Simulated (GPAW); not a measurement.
# Momentum dependence of losses in TlBr

TlBr, cubic, space group Pm3̄m (No. 221), a = 3.980 Å. GPAW computed the loss function with PBE in the random-phase approximation, with local fields, on 9 × 9 × 9 k-points and with Lorentzian lines of 0.20 eV full width. Each curve belongs to one momentum that the fast electron hands over, and is widened by a Gaussian of 0.8 eV, much as a spectrometer would do.

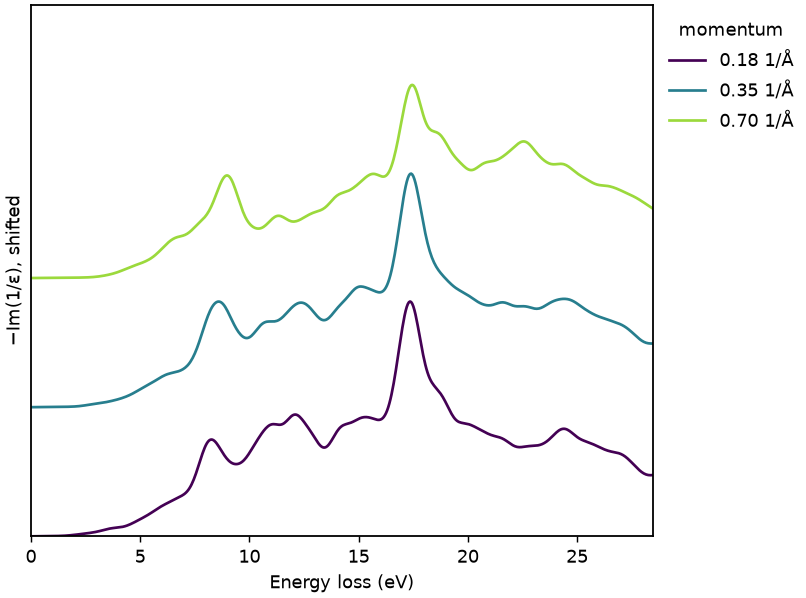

| momentum (1/Å) | highest point (eV) | its height |
| --- | --- | --- |
| 0.18 | 17.4 | 1.54 |
| 0.35 | 17.4 | 1.53 |
| 0.70 | 17.4 | 1.27 |

The highest point hardly moves, staying within 0.1 eV, while its height goes from 1.54 to 1.27. A lower peak shifts from 8.3 to 9.0 eV. The momentum points along a cube edge.

Small ripples in the curves can come from the mesh.

Wall times in the study that this comes from, which may hold more runs than are used here (GPAW, PBE, TlBr, 2 atoms, cutoff 500 eV), all on 1 thread of Arm Neoverse V2, shared host:

| run | k-mesh | local-field cutoff | wall time |
| --- | --- | --- | --- |
| SCF | 6×6×6 | – | 6.1 s |
| states at fixed density | 9×9×9 | – | 54 s |
| loss spectrum | 9×9×9 | 60 eV | 28 s |

Each time is that of one step. Some steps read the files of earlier runs, which need not all be listed here.
